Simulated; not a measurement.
# AlO₂ (doublet): one geometry, many settings

What do other methods and options give for AlO₂ (doublet) at this geometry, and how long do they take?

Computed with an electronic-structure code, Gaussian basis. Level: the settings change from run to run.

35 further runs of the same task are left out: 12 for a known fault of the program, 7 that didn't finish, 16 set aside as unsound or not needed.

### 1 The geometry

The geometry is a PBE0/def2-TZVP stationary point (not a proven minimum).

3 atoms, charge 0, spin multiplicity 2.

Atoms are counted from 1 here; the program's logs count them from 0.

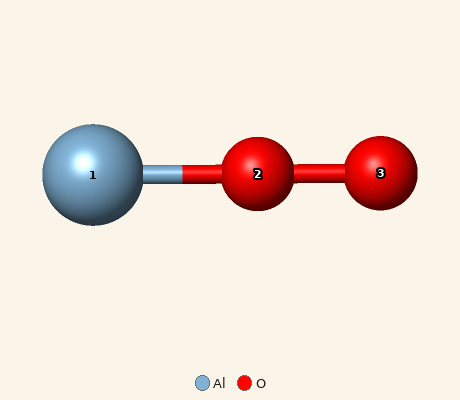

The geometry (aluminium light blue, oxygen red); atoms are numbered from 1 in the order of the file.

### 2 CCSDT(Q)/B on ROHF/STO-3G

Input file in.yaml:

```yaml
crystal:
  periodic: [false, false, false]
  atoms:
    - {symbol: Al, position_ang: [0.000000, 0.000000, 1.586946]}
    - {symbol: O, position_ang: [0.000000, 0.000000, -0.146400]}
    - {symbol: O, position_ang: [0.000000, 0.000000, -1.440545]}
basis:
  gaussian: {orbitals: STO-3G}
magnetization: {spin_polarized: false, initial_magnetization: 1}
correlation: {method: ccsdt_q_b, electrons: valence}
accuracy: high
```

Command:

```
dft run in.yaml --threads 1 --pin off --events-out ev --progress --plain --max-ram 2393MiB
```

What it wrote:

```text
Functional definition: HF
  name "HF"
  cite "Fock, Z. Phys. 61, 126 (1930) doi:10.1007/BF01340294"
  parent pbe
  exchange = exact_x
  correlation = 0
325 factors; integrals over basis functions are off by at most 5.9e-9 eV
mean field evaluation 1: about -10518.8582 eV, gradient 1.4e1 eV
mean field evaluation 2: about -10518.9942 eV, gradient 1.4e1 eV
mean field evaluation 4: about -10520.5992 eV, gradient 2.2e0 eV
mean field evaluation 8: about -10520.7415 eV, gradient 7.1e-2 eV
mean field evaluation 16: about -10520.2467 eV, gradient 7.0e0 eV
mean field evaluation 32: about -10520.7216 eV, gradient 2.3e0 eV
mean field -10520.74155234 eV, -386.6301208337 hartree, gradient 1.4e-8 eV, S^2 0.750000; 2 other end points of the search recorded, 0 dependent functions left out
mean field evaluation 64: about -10520.7685 eV, gradient 1.1e-1 eV
7 core orbitals not correlated: weight in the atoms' cores, before any rotation towards them, 1.000 or more for the frozen orbitals, at most 0.000 for the correlated occupied ones
reference -10520.74155234 eV, -386.6301208337 hartree; 8, 7 occupied and 4, 5 virtual orbitals, 325 factors
second order -2.17275417 eV of doubles, -0.01189402 eV of singles
cycle   1  -2.49117752 eV  change   -3.1e-1 eV  update   1.1e-1
cycle   2  -2.78842554 eV  change   -3.0e-1 eV  update   6.5e-2
cycle   3  -3.04609130 eV  change   -2.6e-1 eV  update   4.2e-2
cycle   4  -3.07780170 eV  change   -3.2e-2 eV  update   1.6e-2
cycle   5  -3.08383651 eV  change   -6.0e-3 eV  update   9.1e-3
cycle   6  -3.09205737 eV  change   -8.2e-3 eV  update   4.1e-3
cycle   7  -3.09645505 eV  change   -4.4e-3 eV  update   2.4e-3
cycle   8  -3.09517530 eV  change    1.3e-3 eV  update   1.3e-3
cycle   9  -3.09455221 eV  change    6.2e-4 eV  update   7.8e-4
cycle  10  -3.09530411 eV  change   -7.5e-4 eV  update   4.0e-4
cycle  11  -3.09544313 eV  change   -1.4e-4 eV  update   2.6e-4
cycle  12  -3.09559432 eV  change   -1.5e-4 eV  update   1.5e-4
cycle  13  -3.09547603 eV  change    1.2e-4 eV  update   7.7e-5
cycle  14  -3.09538528 eV  change    9.1e-5 eV  update   4.9e-5
cycle  15  -3.09539285 eV  change   -7.6e-6 eV  update   2.9e-5
cycle  16  -3.09542588 eV  change   -3.3e-5 eV  update   1.6e-5
cycle  17  -3.09543864 eV  change   -1.3e-5 eV  update   6.0e-6
cycle  18  -3.09544356 eV  change   -4.9e-6 eV  update   3.1e-6
cycle  19  -3.09544278 eV  change    7.8e-7 eV  update   1.8e-6
cycle  20  -3.09543956 eV  change    3.2e-6 eV  update   1.1e-6
cycle  21  -3.09543952 eV  change    4.5e-8 eV  update   6.5e-7
cycle  22  -3.09543987 eV  change   -3.5e-7 eV  update   3.2e-7
cycle  23  -3.09544021 eV  change   -3.4e-7 eV  update   2.2e-7
cycle  24  -3.09544022 eV  change   -1.3e-8 eV  update   1.4e-7
cycle  25  -3.09544018 eV  change    4.2e-8 eV  update   8.8e-8
cycle  26  -3.09544000 eV  change    1.8e-7 eV  update   5.8e-8
cycle  27  -3.09544012 eV  change   -1.2e-7 eV  update   7.6e-8
cycle  28  -3.09544015 eV  change   -3.2e-8 eV  update   4.1e-8
cycle  29  -3.09544015 eV  change   -1.4e-9 eV  update   2.8e-8
cycle  30  -3.09544015 eV  change    7.0e-9 eV  update   1.9e-8
cycle  31  -3.09544016 eV  change   -1.1e-8 eV  update   1.2e-8
cycle  32  -3.09544016 eV  change   -3.7e-9 eV  update   7.6e-9
cycle  33  -3.09544017 eV  change   -1.3e-8 eV  update   4.0e-9
cycle  34  -3.09544018 eV  change   -3.8e-9 eV  update   2.2e-9
cycle  35  -3.09544018 eV  change   -2.1e-9 eV  update   1.0e-9
cycle  36  -3.09544018 eV  change  -8.8e-11 eV  update  5.0e-10
perturbative correction -0.00453498 eV, -0.0001666575 hartree
Total energy: -10523.84152750 eV, -386.7440428196 hartree
```

It took 5.5 s on 1 thread of Arm Neoverse V1, shared host.

From the report: correlation -3.1000 eV; T1 0.034; largest double amplitude 0.11.

### 3 CCSD(T) on UHF/cc-pVDZ

Input file in.yaml:

```yaml
crystal:
  periodic: [false, false, false]
  atoms:
    - {symbol: Al, position_ang: [0.000000, 0.000000, 1.586946]}
    - {symbol: O, position_ang: [0.000000, 0.000000, -0.146400]}
    - {symbol: O, position_ang: [0.000000, 0.000000, -1.440545]}
basis:
  gaussian: {orbitals: cc-pVDZ}
magnetization: {spin_polarized: true, initial_magnetization: 1}
correlation: {method: ccsd_t, electrons: outside_noble_gas}
accuracy: high
```

The command is unchanged.

What it wrote:

```text
Functional definition: HF
  name "HF"
  cite "Fock, Z. Phys. 61, 126 (1930) doi:10.1007/BF01340294"
  parent pbe
  exchange = exact_x
  correlation = 0
877 factors; integrals over basis functions are off by at most 3.4e-9 eV
mean field evaluation 1: about -10653.0300 eV, gradient 1.4e1 eV
mean field evaluation 2: about -10653.1050 eV, gradient 1.4e1 eV
mean field evaluation 4: about -10654.4623 eV, gradient 2.6e0 eV
mean field evaluation 8: about -10654.6268 eV, gradient 5.2e-1 eV
mean field evaluation 16: about -10654.6348 eV, gradient 5.8e-6 eV
mean field evaluation 32: about -10654.3200 eV, gradient 3.8e0 eV
mean field evaluation 64: about -10654.4130 eV, gradient 1.5e0 eV
mean field evaluation 96: about -10650.1301 eV, gradient 1.7e1 eV
mean field evaluation 128: about -10651.9325 eV, gradient 8.1e-3 eV
mean field evaluation 160: about -10651.9325 eV, gradient 3.8e-2 eV
mean field evaluation 192: about -10649.6558 eV, gradient 6.9e-3 eV
mean field evaluation 224: about -10652.1525 eV, gradient 5.5e-1 eV
mean field evaluation 256: about -10651.8745 eV, gradient 9.1e-1 eV
mean field evaluation 288: about -10652.1613 eV, gradient 3.1e-4 eV
mean field -10654.63480678 eV, -391.5506071784 hartree, gradient 2.1e-8 eV, S^2 0.758312; 8 other end points of the search recorded, 0 dependent functions left out
determinant -10654.63480678 eV, -391.5506071784 hartree, with singles and doubles -10665.58293784 eV, -391.9529435739 hartree
determinant -10652.16134423 eV, -391.4597091061 hartree, with singles and doubles -10662.53085023 eV, -391.8407814230 hartree
determinant -10651.93252161 eV, -391.4513000300 hartree, with singles and doubles -10661.91868728 eV, -391.8182848495 hartree
7 core orbitals not correlated: weight in the atoms' cores, before any rotation towards them, 1.000 or more for the frozen orbitals, at most 0.000 for the correlated occupied ones
reference -10654.63480678 eV, -391.5506071784 hartree; 8, 7 occupied and 31, 32 virtual orbitals, 877 factors
second order -10.23868109 eV of doubles, -0.00000000 eV of singles
cycle   1  -10.94995885 eV  change   -1.8e-3 eV  update   2.8e-3
cycle   2  -10.95225336 eV  change   -2.3e-3 eV  update   1.8e-3
cycle   3  -10.95372527 eV  change   -1.5e-3 eV  update   1.2e-3
cycle   4  -10.95403704 eV  change   -3.1e-4 eV  update   4.0e-4
cycle   5  -10.95485351 eV  change   -8.2e-4 eV  update   1.6e-4
cycle   6  -10.95512397 eV  change   -2.7e-4 eV  update   4.4e-5
cycle   7  -10.95516308 eV  change   -3.9e-5 eV  update   1.3e-5
cycle   8  -10.95515930 eV  change    3.8e-6 eV  update   5.8e-6
cycle   9  -10.95515412 eV  change    5.2e-6 eV  update   2.5e-6
cycle  10  -10.95515361 eV  change    5.1e-7 eV  update   1.3e-6
cycle  11  -10.95515454 eV  change   -9.4e-7 eV  update   7.0e-7
cycle  12  -10.95515474 eV  change   -2.0e-7 eV  update   2.4e-7
cycle  13  -10.95515477 eV  change   -3.4e-8 eV  update   1.1e-7
cycle  14  -10.95515453 eV  change    2.4e-7 eV  update   5.5e-8
cycle  15  -10.95515454 eV  change   -6.7e-9 eV  update   3.0e-8
cycle  16  -10.95515393 eV  change    6.1e-7 eV  update   1.2e-7
cycle  17  -10.95515384 eV  change    8.8e-8 eV  update   4.9e-8
cycle  18  -10.95515376 eV  change    8.8e-8 eV  update   1.7e-8
cycle  19  -10.95515376 eV  change   -1.8e-9 eV  update   6.5e-9
cycle  20  -10.95515376 eV  change   -6.7e-9 eV  update   3.1e-9
cycle  21  -10.95515377 eV  change   -1.6e-9 eV  update   1.2e-9
cycle  22  -10.95515377 eV  change  -7.9e-10 eV  update  7.1e-10
perturbative correction -0.30673758 eV, -0.0112723982 hartree
Total energy: -10665.89669813 eV, -391.9644740518 hartree
```

Wall time 6 s (1 thread of Arm Neoverse V1, shared host).

From the report: ⟨S²⟩ of the determinant 0.758 (pure doublet: 0.75); correlation -11.2619 eV; T1 0.033; largest double amplitude 0.11.

### 4 CCSD on ROHF/6-31G

Input file in.yaml:

```yaml
crystal:
  periodic: [false, false, false]
  atoms:
    - {symbol: Al, position_ang: [0.000000, 0.000000, 1.586946]}
    - {symbol: O, position_ang: [0.000000, 0.000000, -0.146400]}
    - {symbol: O, position_ang: [0.000000, 0.000000, -1.440545]}
basis:
  gaussian: {orbitals: 6-31G}
magnetization: {spin_polarized: false, initial_magnetization: 1}
correlation: {method: ccsd, electrons: valence}
```

The command is unchanged.

What it wrote:

```text
Functional definition: HF
  name "HF"
  cite "Fock, Z. Phys. 61, 126 (1930) doi:10.1007/BF01340294"
  parent pbe
  exchange = exact_x
  correlation = 0
293 factors; integrals over basis functions are off by at most 1.5e-4 eV
mean field evaluation 1: about -10650.9008 eV, gradient 1.5e1 eV
mean field evaluation 2: about -10651.0864 eV, gradient 1.5e1 eV
mean field evaluation 4: about -10652.2812 eV, gradient 2.3e0 eV
mean field evaluation 8: about -10652.4075 eV, gradient 7.5e-1 eV
mean field evaluation 16: about -10650.9007 eV, gradient 1.5e1 eV
mean field evaluation 32: about -10652.4158 eV, gradient 2.4e-5 eV
mean field evaluation 64: about -10652.4158 eV, gradient 4.3e-2 eV
mean field -10652.41582283 eV, -391.4690610223 hartree, gradient 6.7e-6 eV, S^2 0.750000; 2 other end points of the search recorded, 0 dependent functions left out
mean field evaluation 96: about -10652.4993 eV, gradient 1.2e-1 eV
7 core orbitals not correlated: weight in the atoms' cores, before any rotation towards them, 1.000 or more for the frozen orbitals, at most 0.000 for the correlated occupied ones
reference -10652.41582283 eV, -391.4690610223 hartree; 8, 7 occupied and 16, 17 virtual orbitals, 293 factors
second order -6.59147093 eV of doubles, -0.05116085 eV of singles
cycle   1  -6.65968286 eV  change   -1.6e-2 eV  update   1.2e-1
cycle   2  -7.03088098 eV  change   -3.7e-1 eV  update   4.4e-2
cycle   3  -7.18613841 eV  change   -1.6e-1 eV  update   3.3e-2
cycle   4  -7.19556341 eV  change   -9.4e-3 eV  update   1.3e-2
cycle   5  -7.20105733 eV  change   -5.5e-3 eV  update   7.0e-3
cycle   6  -7.20557157 eV  change   -4.5e-3 eV  update   2.3e-3
cycle   7  -7.20577753 eV  change   -2.1e-4 eV  update   8.3e-4
cycle   8  -7.20560911 eV  change    1.7e-4 eV  update   3.0e-4
cycle   9  -7.20572738 eV  change   -1.2e-4 eV  update   1.4e-4
cycle  10  -7.20568132 eV  change    4.6e-5 eV  update   5.6e-5
cycle  11  -7.20568831 eV  change   -7.0e-6 eV  update   2.7e-5
cycle  12  -7.20569092 eV  change   -2.6e-6 eV  update   1.2e-5
Total energy: -10659.62151375 eV, -391.7338652792 hartree
```

It took 0.63 s on 1 thread of Arm Neoverse V1, shared host.

From the report: correlation -7.2057 eV; T1 0.038; largest double amplitude 0.11.

### 5 MRCISD+Q(5,3)/6-31G

in.yaml, as its differences from that of step 4:

```diff
@@ -7,4 +7,6 @@
 basis:
-  gaussian: {orbitals: 6-31G}
+  gaussian: {orbitals: 6-31G, fitting: {mean_field: def2-universal-jkfit}}
 magnetization: {spin_polarized: false, initial_magnetization: 1}
-correlation: {method: ccsd, electrons: valence}
+hamiltonian: {pseudopotentials: {relativity: scalar}}
+correlation: {method: fic_mrcisd_q, electrons: outside_noble_gas, active_space: {window: {electrons: 5, orbitals: 3}, states: [{multiplicity: 2, weights: [1, 1, 1]}]}}
+accuracy: high
```

Same command.

What it wrote:

```text
Functional definition: HF
  name "HF"
  cite "Fock, Z. Phys. 61, 126 (1930) doi:10.1007/BF01340294"
  parent pbe
  exchange = exact_x
  correlation = 0
282 factors; integrals over basis functions are off by at most 3.4e-3 eV
mean field evaluation 1: about -10664.5433 eV, gradient 1.5e1 eV
mean field evaluation 2: about -10665.5176 eV, gradient 7.3e0 eV
mean field evaluation 4: about -10665.8364 eV, gradient 2.0e0 eV
mean field evaluation 8: about -10665.8658 eV, gradient 2.1e-4 eV
mean field evaluation 16: about -10665.8212 eV, gradient 3.3e0 eV
mean field -10665.86581190 eV, -391.9633390040 hartree, gradient 3.0e-8 eV, S^2 0.750000; 2 other end points of the search recorded, 0 dependent functions left out
reference -10665.86581190 eV, -391.9633390040 hartree; 15, 14 occupied and 16, 17 virtual orbitals, 282 factors
state -10665.71850452 eV, -391.9579255575 hartree
state -10665.71850452 eV, -391.9579255575 hartree
state -10659.42289235 eV, -391.7265660775 hartree
contracted CI cycle   1: correlation 0.00000000 eV, 0.0000000000 hartree, residual 2.43e1 eV
contracted CI cycle   2: correlation -6.15959941 eV, -0.2263611031 hartree, residual 4.87e0 eV
contracted CI cycle   3: correlation -6.58764782 eV, -0.2420915921 hartree, residual 1.73e0 eV
contracted CI cycle   4: correlation -6.63930454 eV, -0.2439899416 hartree, residual 5.39e-1 eV
contracted CI cycle   5: correlation -6.64548713 eV, -0.2442171474 hartree, residual 2.22e-1 eV
contracted CI cycle   6: correlation -6.64640517 eV, -0.2442508848 hartree, residual 7.71e-2 eV
contracted CI cycle   7: correlation -6.64652233 eV, -0.2442551904 hartree, residual 2.75e-2 eV
contracted CI cycle   8: correlation -6.64653684 eV, -0.2442557236 hartree, residual 1.06e-2 eV
contracted CI cycle   9: correlation -6.64653919 eV, -0.2442558101 hartree, residual 4.64e-3 eV
contracted CI cycle  10: correlation -6.64653959 eV, -0.2442558249 hartree, residual 1.69e-3 eV
contracted CI cycle  11: correlation -6.64653965 eV, -0.2442558269 hartree, residual 5.90e-4 eV
contracted CI cycle  12: correlation -6.64653966 eV, -0.2442558272 hartree, residual 2.16e-4 eV
contracted CI cycle  13: correlation -6.64653966 eV, -0.2442558272 hartree, residual 8.77e-5 eV
contracted CI cycle  14: correlation -6.64653966 eV, -0.2442558272 hartree, residual 2.91e-5 eV
contracted CI cycle  15: correlation -6.64653966 eV, -0.2442558272 hartree, residual 9.44e-6 eV
contracted CI cycle  16: correlation -6.64653966 eV, -0.2442558272 hartree, residual 3.37e-6 eV
contracted CI cycle  17: correlation -6.64653966 eV, -0.2442558272 hartree, residual 1.31e-6 eV
contracted CI cycle   1: correlation 0.00000000 eV, 0.0000000000 hartree, residual 2.43e1 eV
contracted CI cycle   2: correlation -6.15959941 eV, -0.2263611031 hartree, residual 4.87e0 eV
contracted CI cycle   3: correlation -6.58764782 eV, -0.2420915921 hartree, residual 1.73e0 eV
contracted CI cycle   4: correlation -6.63930454 eV, -0.2439899416 hartree, residual 5.39e-1 eV
contracted CI cycle   5: correlation -6.64548713 eV, -0.2442171474 hartree, residual 2.22e-1 eV
contracted CI cycle   6: correlation -6.64640517 eV, -0.2442508848 hartree, residual 7.71e-2 eV
contracted CI cycle   7: correlation -6.64652233 eV, -0.2442551904 hartree, residual 2.75e-2 eV
contracted CI cycle   8: correlation -6.64653684 eV, -0.2442557236 hartree, residual 1.06e-2 eV
contracted CI cycle   9: correlation -6.64653919 eV, -0.2442558101 hartree, residual 4.64e-3 eV
contracted CI cycle  10: correlation -6.64653959 eV, -0.2442558249 hartree, residual 1.69e-3 eV
contracted CI cycle  11: correlation -6.64653965 eV, -0.2442558269 hartree, residual 5.90e-4 eV
contracted CI cycle  12: correlation -6.64653966 eV, -0.2442558272 hartree, residual 2.16e-4 eV
contracted CI cycle  13: correlation -6.64653966 eV, -0.2442558272 hartree, residual 8.77e-5 eV
contracted CI cycle  14: correlation -6.64653966 eV, -0.2442558272 hartree, residual 2.91e-5 eV
contracted CI cycle  15: correlation -6.64653966 eV, -0.2442558272 hartree, residual 9.44e-6 eV
contracted CI cycle  16: correlation -6.64653966 eV, -0.2442558272 hartree, residual 3.37e-6 eV
contracted CI cycle  17: correlation -6.64653966 eV, -0.2442558272 hartree, residual 1.31e-6 eV
state -10665.71850452 eV, -391.9579255575 hartree; corrected -10673.06350840 eV, -392.2278494713 hartree
state -10665.71850452 eV, -391.9579255575 hartree; corrected -10673.06350840 eV, -392.2278494713 hartree
contracted CI cycle   1: correlation 0.00000000 eV, 0.0000000000 hartree, residual 2.45e1 eV
contracted CI cycle   2: correlation -6.79488262 eV, -0.2497073307 hartree, residual 5.29e0 eV
contracted CI cycle   3: correlation -7.55278250 eV, -0.2775596373 hartree, residual 2.80e0 eV
contracted CI cycle   4: correlation -7.78252372 eV, -0.2860024716 hartree, residual 1.66e0 eV
contracted CI cycle   5: correlation -7.85701029 eV, -0.2887398024 hartree, residual 8.05e-1 eV
contracted CI cycle   6: correlation -7.87006517 eV, -0.2892195604 hartree, residual 2.88e-1 eV
contracted CI cycle   7: correlation -7.87188750 eV, -0.2892865298 hartree, residual 1.12e-1 eV
contracted CI cycle   8: correlation -7.87218502 eV, -0.2892974636 hartree, residual 4.91e-2 eV
contracted CI cycle   9: correlation -7.87223749 eV, -0.2892993919 hartree, residual 2.07e-2 eV
contracted CI cycle  10: correlation -7.87224562 eV, -0.2892996906 hartree, residual 6.29e-3 eV
contracted CI cycle  11: correlation -7.87224646 eV, -0.2892997212 hartree, residual 2.55e-3 eV
contracted CI cycle  12: correlation -7.87224661 eV, -0.2892997270 hartree, residual 1.19e-3 eV
contracted CI cycle  13: correlation -7.87224665 eV, -0.2892997283 hartree, residual 5.36e-4 eV
contracted CI cycle  14: correlation -7.87224665 eV, -0.2892997285 hartree, residual 2.38e-4 eV
contracted CI cycle  15: correlation -7.87224666 eV, -0.2892997286 hartree, residual 1.06e-4 eV
contracted CI cycle  16: correlation -7.87224666 eV, -0.2892997286 hartree, residual 4.12e-5 eV
contracted CI cycle  17: correlation -7.87224666 eV, -0.2892997286 hartree, residual 1.61e-5 eV
contracted CI cycle  18: correlation -7.87224666 eV, -0.2892997286 hartree, residual 5.69e-6 eV
contracted CI cycle  19: correlation -7.87224666 eV, -0.2892997286 hartree, residual 1.79e-6 eV
contracted CI cycle  20: correlation -7.87224666 eV, -0.2892997286 hartree, residual 6.49e-7 eV
contracted CI cycle  21: correlation -7.87224666 eV, -0.2892997286 hartree, residual 2.28e-7 eV
state -10659.42289235 eV, -391.7265660775 hartree; corrected -10670.54268372 eV, -392.1352108732 hartree
Total energy: -10672.22323351 eV, -392.1969699386 hartree
Relativity: scalar
```

Wall time 1.1 s (1 thread of Arm Neoverse V1, shared host).

From the report: 1 determinant; active occupations (of the averaged states) 1.67, 1.67, 1.67.

(Continued in part 2 of 2.)
